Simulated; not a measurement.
Run report: W₁₆N, geometry relaxation (part 1 of 3)

System: W₁₆N (slab, 17 atoms in the cell).
Method: DFT PBE, scalar-relativistic, plane waves, PAW, PAW set soft_1, no spin polarisation.

The structure derives from an entry of the Crystallography Open Database. The input holds or restrains some coordinates. Forces given for the steps count only the free coordinates. Figures and captions count atoms from 1; the log counts them from 0 in places.

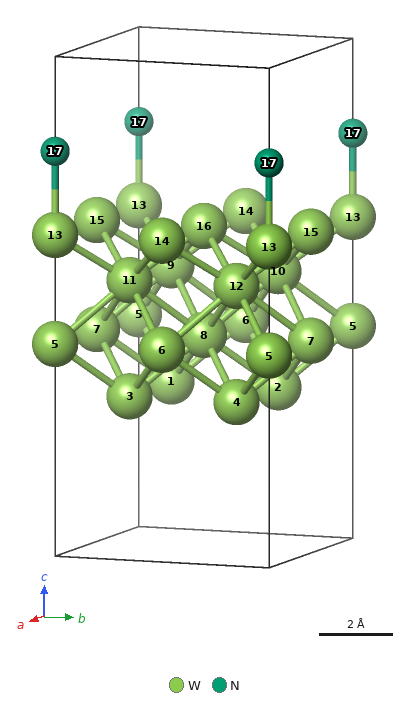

The input geometry (ball-and-stick view of the cell of the calculation, with the vacuum cut short, seen slightly off an axis; atoms are numbered from 1 in the order of the input). An atom can appear more than once, as a periodic image. Near neighbours in the periodic cell (some may lie outside the picture): W has 4 W at 2.65 to 2.76 Å; W has 8 W at 2.65 to 2.80 Å; W has 1 N at 2.34 Å and 4 W at 2.65 Å; N has 1 W at 2.34 Å.

### Input file
```yaml
crystal:
  lattice:
    - [6.3673983408, 0.0, 0.0]
    - [0.0, 6.3673983408, 0.0]
    - [0.0, 0.0, 20.1425775155]
  atoms:
    - { symbol: W, position: [0.25, 0.25, 0.1985843171] }
    - { symbol: W, position: [0.25, 0.75, 0.1985843171] }
    - { symbol: W, position: [0.75, 0.25, 0.1985843171] }
    - { symbol: W, position: [0.75, 0.75, 0.1985843171] }
    - { symbol: W, position: [0.0, 0.0, 0.2776134078] }
    - { symbol: W, position: [0.0, 0.5, 0.2776134078] }
    - { symbol: W, position: [0.5, 0.0, 0.2776134078] }
    - { symbol: W, position: [0.5, 0.5, 0.2776134078] }
    - { symbol: W, position: [0.25, 0.25, 0.3599451785] }
    - { symbol: W, position: [0.25, 0.75, 0.3599451785] }
    - { symbol: W, position: [0.75, 0.25, 0.3599451785] }
    - { symbol: W, position: [0.75, 0.75, 0.3599451785] }
    - { symbol: W, position: [0.0, 0.0, 0.4290700884] }
    - { symbol: W, position: [0.0, 0.5, 0.4290700884] }
    - { symbol: W, position: [0.5, 0.0, 0.4290700884] }
    - { symbol: W, position: [0.5, 0.5, 0.4290700884] }
    - { symbol: "N", position: [0.0, 0.0, 0.5452419139] }
basis:
  ecutwfc: 420
kpoints:
  mp_grid: { grid: [4, 4, 1] }
hamiltonian:
  xc: pbe
  pseudopotentials: { kind: paw, paw: { folder: soft_1 } }
scf:
  occupations: { method: gaussian, width: 0.1 }
output:
  forces: true
  eigenvalues: true
relax:
  adjacent_minimum: "off"
  f_tol: 0.025
  max_steps: 16
  constraints:
    - { sites: [0, 1, 2, 3, 4, 5, 6, 7, 8, 9, 10, 11, 12, 13, 14, 15] }
    - { sites: [16], fix: xy }
efield:
  axis: 3
  dipole_correction: true
  ramp_width: 0.04
```

Run on 8 threads of Arm Neoverse N1, 98 GiB of memory available, shared host.

Command:
```bash
dft run input.yaml --threads 8 --pin off --max-ram 22528MiB --backend cpu --events-out ev --progress --plain --runs-dir out
```

### Log
```
Engine: dft, aarch64-unknown-linux-gnu
Pseudopotentials: kind: paw
Pseudopotential: W, paw, valence charge 14, recommended cutoff 420 eV (normal), [file]
Pseudopotential: N, paw, valence charge 5, recommended cutoff 420 eV (normal), [file]
Functional definition: PBE
  parameter kappa = 0.804
  parameter beta = 0.06672455060314922
  exchange = pbe_x(kappa = kappa, mu = beta*pi^2/3)
  correlation = pbe_c(beta = beta)
Crystal: 17 atoms, lattice volume = 816.656 Å³
Basis set: ecut = 420 eV, 15975 PW (Γ), exchange–correlation on 90×90×270 points (8 copies of the dense FFT grid, shifted against one another)
Bands: 138, of which v1, the nominal top of the filled ones, is band 115 counted from 1 (114 counted from 0)
Symmetry: 8 space group operations
Space group: P4mm (ITA 99), of the structure as read, at distance tolerance 9.3e-5 Å
k-points: 6 of 16
Non-local potential: W, projectors of the file, l = 0: 3, l = 1: 2, l = 2: 2, l = 3: 1
Non-local potential: N, projectors of the file, l = 0: 2, l = 1: 2, l = 2: 1
PAW form: soft (Blöchl's): semilocal exchange-correlation on the pseudo side does not see the compensation charge
PAW one-centre angular grid: W, 590 points (default); XC on 64 Gauss nodes
PAW one-centre angular grid: N, 110 points (default); XC on 64 Gauss nodes
Initial density: superposition of atomic densities (neutral atoms: chi_scale 0, normalization atom)
Initial wavefunctions: pseudopotential atomic-orbital guess
Functional: x = pbe(κ = 0.804, μ = 0.2195149727645171), c = pbe(β = 0.06672455060314922)
SCF iter   1: F=—  HF=-166548.088037 eV  |F-HF|=—  |Δ(HF+E_count)|=         —  Δρ=5.65e-2  dr2=1.38e2  ethr=3.10e-3  p=-0.000 e·Å  D=-1.10e-6 V/Å  ΔV_dip=0.00 eV  dr2_dipole=3.20e1  V_vac-E_F(+/−)=6.92/6.92 eV  ⟨swp⟩=8.8  Hψ=3995  notcnv=0
efield: sawtooth ramp at fractional position 0.8519 (placed from the atoms, in the widest stretch of the axis that holds none; the zero of the levels goes with the place), width 0.0400; the density the first Hamiltonian is built on has a dipole p = -0.000 e·Å; the dipole correction subtracts the counter field D = -1.10e-6 V/Å, which shifts the + side's vacuum level by +0.00 eV against the − side's; the planar-averaged density in the ramp window peaks in size at 2.0e-6 e/Å³
preconditioner: auto → LDOS  [metal: Δε(μ)=0.046 eV  Ē_g=4.833 eV  σ=0.100 eV  W_gap=0.25  n_scr=146 (ndim 8)  ℏωp=13.1 eV  f_vac=0.552  D(μ)=14.92/eV (n_scr^D=74)  β→1.0]
SCF iter   2: F=—  HF=-166541.921660 eV  |F-HF|=—  |Δ(HF+E_count)|=    6.17e0  Δρ=4.89e-2  dr2=1.01e2  ethr=3.10e-3  p=-0.613 e·Å  D=-1.36e-1 V/Å  ΔV_dip=2.74 eV  dr2_dipole=1.21e1  V_vac-E_F(+/−)=5.50/2.76 eV  ⟨swp⟩=4.5  Hψ=2103  notcnv=0  defer=78
SCF iter   3: F=—  HF=-166534.842797 eV  |F-HF|=—  |Δ(HF+E_count)|=    7.08e0  Δρ=9.13e-3  dr2=3.28e0  ethr=3.10e-3  p=-0.289 e·Å  D=-6.40e-2 V/Å  ΔV_dip=1.29 eV  dr2_dipole=2.89e-1  V_vac-E_F(+/−)=6.10/4.81 eV  ⟨swp⟩=4.2  Hψ=1822  notcnv=0  defer=74
SCF iter   4: F=—  HF=-166534.499759 eV  |F-HF|=—  |Δ(HF+E_count)|=   3.43e-1  Δρ=2.99e-3  dr2=1.33e-1  ethr=1.43e-3  p=-0.362 e·Å  D=-8.03e-2 V/Å  ΔV_dip=1.62 eV  dr2_dipole=1.66e-3  V_vac-E_F(+/−)=5.95/4.34 eV  ⟨swp⟩=2.0  Hψ=1218  notcnv=0  defer=83
SCF iter   5: F=—  HF=-166534.485433 eV  |F-HF|=—  |Δ(HF+E_count)|=   1.43e-2  Δρ=1.10e-3  dr2=1.89e-2  ethr=5.80e-5  p=-0.384 e·Å  D=-8.50e-2 V/Å  ΔV_dip=1.71 eV  dr2_dipole=6.29e-5  V_vac-E_F(+/−)=5.93/4.22 eV  ⟨swp⟩=3.3  Hψ=1578  notcnv=0  defer=83
SCF iter   6: F=—  HF=-166534.487155 eV  |F-HF|=—  |Δ(HF+E_count)|=   1.72e-3  Δρ=4.66e-4  dr2=4.35e-3  ethr=8.25e-6  p=-0.387 e·Å  D=-8.58e-2 V/Å  ΔV_dip=1.73 eV  dr2_dipole=7.44e-5  V_vac-E_F(+/−)=5.91/4.18 eV  ⟨swp⟩=2.3  Hψ=1306  notcnv=0  defer=83
SCF iter   7: F=—  HF=-166534.486737 eV  |F-HF|=—  |Δ(HF+E_count)|=   4.18e-4  Δρ=1.79e-4  dr2=6.54e-4  ethr=1.90e-6  p=-0.388 e·Å  D=-8.61e-2 V/Å  ΔV_dip=1.73 eV  dr2_dipole=4.64e-5  V_vac-E_F(+/−)=5.90/4.17 eV  ⟨swp⟩=3.0  Hψ=1581  notcnv=0  defer=83
SCF iter   8: F=—  HF=-166534.486844 eV  |F-HF|=—  |Δ(HF+E_count)|=   1.07e-4  Δρ=7.38e-5  dr2=1.43e-4  ethr=2.86e-7  p=-0.387 e·Å  D=-8.58e-2 V/Å  ΔV_dip=1.73 eV  dr2_dipole=1.32e-6  V_vac-E_F(+/−)=5.89/4.16 eV  ⟨swp⟩=2.0  Hψ=1038  notcnv=0  defer=83
SCF iter   9: F=-166534.486842 eV  HF=-166534.486847 eV  |F-HF|=4.28e-6  |Δ(HF+E_count)|=   2.48e-6  Δρ=2.37e-5  dr2=1.16e-5  ethr=6.82e-9  p=-0.387 e·Å  D=-8.59e-2 V/Å  ΔV_dip=1.73 eV  dr2_dipole=1.48e-7  V_vac-E_F(+/−)=5.89/4.16 eV  ⟨swp⟩=18.7  Hψ=5324  notcnv=0
WARN: efield: at this solve's end the planar-averaged density reaches 1.24e-5 e/Å³ inside the ramp window [0.8023, 0.9416] (bound 1e-5 e/Å³); the window's nearer edge stands 5.18 Å from this solve's nearest atom along the axis. Its work functions, free energy, forces, stress, dipole, levels and responses can be off, and this figure does not tell by how much. A short vacuum, a low `basis.ecutwfc` or `basis.ecutrho_ratio` and negative occupations (`scf.occupations.method`) can put density there. See the manual's quickstart, § The vacuum guard
SCF 1 converged in 9 iterations: F = -166534.486842 eV  dr2 = 1.16e-5
  greatest PAW one-centre occupation: 0.999 electrons in one spin orbital (limit 2), on the W atom at site 4 (counted from 0), in its partial waves of l = 0
relax step   1: F+E_penalty+E_count = -166534.48684248 eV  Δ(F+E_penalty+E_count) = +0.000e0 eV  max|allowed force component| = 5.593e0 eV/Å  Δτ_max = 0.0000 Å  (9 SCF iters, dr2 threshold 1.56e-5 eV, accepted)
Initial density: handed on by an earlier stage of this run
Initial wavefunctions: those handed on with the density
iter 1 solved again at ethr=4.47e-4 eV; its pass at ethr=3.10e-3 eV (dr2=1.02e0 eV) is discarded
SCF iter   1: F=—  HF=-166535.690937 eV  |F-HF|=—  |Δ(HF+E_count)|=         —  Δρ=9.98e-3  dr2=1.09e0  ethr=4.47e-4  p=-0.387 e·Å  D=-8.58e-2 V/Å  ΔV_dip=1.73 eV  dr2_dipole=1.64e-1  V_vac-E_F(+/−)=5.90/4.17 eV  ⟨swp⟩=1.5  Hψ=2411  notcnv=0  defer=56
efield: sawtooth ramp at fractional position 0.8471 (placed anew in the vacuum of the place that an earlier solve handed on: the zero of the levels moves with the ramp), width 0.0400; the density the first Hamiltonian is built on has a dipole p = -0.387 e·Å; the dipole correction subtracts the counter field D = -8.58e-2 V/Å, which shifts the + side's vacuum level by +1.73 eV against the − side's; the planar-averaged density in the ramp window peaks in size at 7.9e-6 e/Å³
preconditioner: auto → LDOS  [metal: Δε(μ)=0.014 eV  Ē_g=4.182 eV  σ=0.100 eV  W_gap=0.08  n_scr=146 (ndim 8)  ℏωp=13.1 eV  f_vac=0.561  D(μ)=27.53/eV (n_scr^D=218)  β→1.0]
SCF iter   2: F=—  HF=-166535.618284 eV  |F-HF|=—  |Δ(HF+E_count)|=   7.27e-2  Δρ=2.82e-3  dr2=1.21e-1  ethr=4.47e-4  p=-0.359 e·Å  D=-7.96e-2 V/Å  ΔV_dip=1.60 eV  dr2_dipole=1.12e-2  V_vac-E_F(+/−)=5.76/4.15 eV  ⟨swp⟩=2.3  Hψ=1106  notcnv=0  defer=56
SCF iter   3: F=—  HF=-166535.618181 eV  |F-HF|=—  |Δ(HF+E_count)|=   1.03e-4  Δρ=1.57e-3  dr2=4.53e-2  ethr=5.29e-5  p=-0.356 e·Å  D=-7.88e-2 V/Å  ΔV_dip=1.59 eV  dr2_dipole=5.23e-3  V_vac-E_F(+/−)=5.74/4.16 eV  ⟨swp⟩=2.7  Hψ=1259  notcnv=0  defer=55
SCF iter   4: F=—  HF=-166535.615259 eV  |F-HF|=—  |Δ(HF+E_count)|=   2.92e-3  Δρ=5.04e-4  dr2=5.25e-3  ethr=1.98e-5  p=-0.354 e·Å  D=-7.85e-2 V/Å  ΔV_dip=1.58 eV  dr2_dipole=8.64e-4  V_vac-E_F(+/−)=5.74/4.16 eV  ⟨swp⟩=2.0  Hψ=1037  notcnv=0  defer=55
SCF iter   5: F=—  HF=-166535.614904 eV  |F-HF|=—  |Δ(HF+E_count)|=   3.54e-4  Δρ=1.84e-4  dr2=6.06e-4  ethr=2.29e-6  p=-0.354 e·Å  D=-7.85e-2 V/Å  ΔV_dip=1.58 eV  dr2_dipole=3.12e-5  V_vac-E_F(+/−)=5.74/4.15 eV  ⟨swp⟩=2.2  Hψ=1074  notcnv=0  defer=55
SCF iter   6: F=-166535.614788 eV  HF=-166535.614843 eV  |F-HF|=5.50e-5  |Δ(HF+E_count)|=   6.13e-5  Δρ=6.15e-5  dr2=6.25e-5  ethr=4.37e-8  p=-0.354 e·Å  D=-7.84e-2 V/Å  ΔV_dip=1.58 eV  dr2_dipole=2.14e-6  V_vac-E_F(+/−)=5.73/4.15 eV  ⟨swp⟩=14.5  Hψ=4407  notcnv=0
SCF 2 converged in 6 iterations: F = -166535.614788 eV  dr2 = 6.25e-5
relax step   2: F+E_penalty+E_count = -166535.61478810 eV  Δ(F+E_penalty+E_count) = -1.128e0 eV  max|allowed force component| = 5.848e0 eV/Å  Δτ_max = 0.1950 Å  (6 SCF iters, dr2 threshold 1.00e-4 eV, accepted)
iter 1 solved again at ethr=3.59e-4 eV; its pass at ethr=3.10e-3 eV (dr2=8.21e-1 eV) is discarded
SCF iter   1: F=—  HF=-166536.755265 eV  |F-HF|=—  |Δ(HF+E_count)|=         —  Δρ=9.76e-3  dr2=8.64e-1  ethr=3.59e-4  p=-0.354 e·Å  D=-7.84e-2 V/Å  ΔV_dip=1.58 eV  dr2_dipole=8.58e-2  V_vac-E_F(+/−)=5.74/4.16 eV  ⟨swp⟩=2.0  Hψ=2540  notcnv=0  defer=60
efield: sawtooth ramp at fractional position 0.8471 (handed on by an earlier solve), width 0.0400; the density the first Hamiltonian is built on has a dipole p = -0.354 e·Å; the dipole correction subtracts the counter field D = -7.84e-2 V/Å, which shifts the + side's vacuum level by +1.58 eV against the − side's; the planar-averaged density in the ramp window peaks in size at 7.6e-6 e/Å³
preconditioner: auto → LDOS  [metal: Δε(μ)=0.023 eV  Ē_g=4.228 eV  σ=0.100 eV  W_gap=0.13  n_scr=146 (ndim 8)  ℏωp=13.1 eV  f_vac=0.564  D(μ)=27.22/eV (n_scr^D=218)  β→1.0]
SCF iter   2: F=—  HF=-166536.674039 eV  |F-HF|=—  |Δ(HF+E_count)|=   8.12e-2  Δρ=2.23e-3  dr2=3.90e-2  ethr=3.59e-4  p=-0.303 e·Å  D=-6.71e-2 V/Å  ΔV_dip=1.35 eV  dr2_dipole=5.28e-5  V_vac-E_F(+/−)=5.50/4.15 eV  ⟨swp⟩=2.5  Hψ=1122  notcnv=0  defer=60
SCF iter   3: F=—  HF=-166536.681532 eV  |F-HF|=—  |Δ(HF+E_count)|=   7.49e-3  Δρ=1.60e-3  dr2=4.79e-2  ethr=1.70e-5  p=-0.305 e·Å  D=-6.75e-2 V/Å  ΔV_dip=1.36 eV  dr2_dipole=5.41e-3  V_vac-E_F(+/−)=5.51/4.15 eV  ⟨swp⟩=3.0  Hψ=1798  notcnv=0  defer=58
SCF iter   4: F=—  HF=-166536.676496 eV  |F-HF|=—  |Δ(HF+E_count)|=   5.04e-3  Δρ=2.88e-4  dr2=2.23e-3  ethr=1.70e-5  p=-0.304 e·Å  D=-6.73e-2 V/Å  ΔV_dip=1.36 eV  dr2_dipole=1.65e-4  V_vac-E_F(+/−)=5.50/4.15 eV  ⟨swp⟩=2.0  Hψ=1066  notcnv=0  defer=58
SCF iter   5: F=—  HF=-166536.676443 eV  |F-HF|=—  |Δ(HF+E_count)|=   5.31e-5  Δρ=1.09e-4  dr2=2.33e-4  ethr=9.76e-7  p=-0.303 e·Å  D=-6.72e-2 V/Å  ΔV_dip=1.35 eV  dr2_dipole=6.56e-6  V_vac-E_F(+/−)=5.50/4.15 eV  ⟨swp⟩=2.5  Hψ=1115  notcnv=0  defer=58
SCF iter   6: F=-166536.676385 eV  HF=-166536.676415 eV  |F-HF|=2.95e-5  |Δ(HF+E_count)|=   2.78e-5  Δρ=3.55e-5  dr2=3.88e-5  ethr=4.37e-8  p=-0.304 e·Å  D=-6.73e-2 V/Å  ΔV_dip=1.36 eV  dr2_dipole=1.29e-8  V_vac-E_F(+/−)=5.50/4.15 eV  ⟨swp⟩=13.5  Hψ=4776  notcnv=0
SCF 3 converged in 6 iterations: F = -166536.676385 eV  dr2 = 3.88e-5
relax step   3: F+E_penalty+E_count = -166536.67638524 eV  Δ(F+E_penalty+E_count) = -1.062e0 eV  max|allowed force component| = 4.693e0 eV/Å  Δτ_max = 0.1950 Å  (6 SCF iters, dr2 threshold 1.00e-4 eV, accepted)
iter 1 solved again at ethr=2.82e-4 eV; its pass at ethr=3.10e-3 eV (dr2=6.46e-1 eV) is discarded
```

The PBE relaxation behind this (17 atoms in its input) took 1.9 min on 8 threads of Arm Neoverse N1. The machine was shared, so the time is rough. The program was a development build.
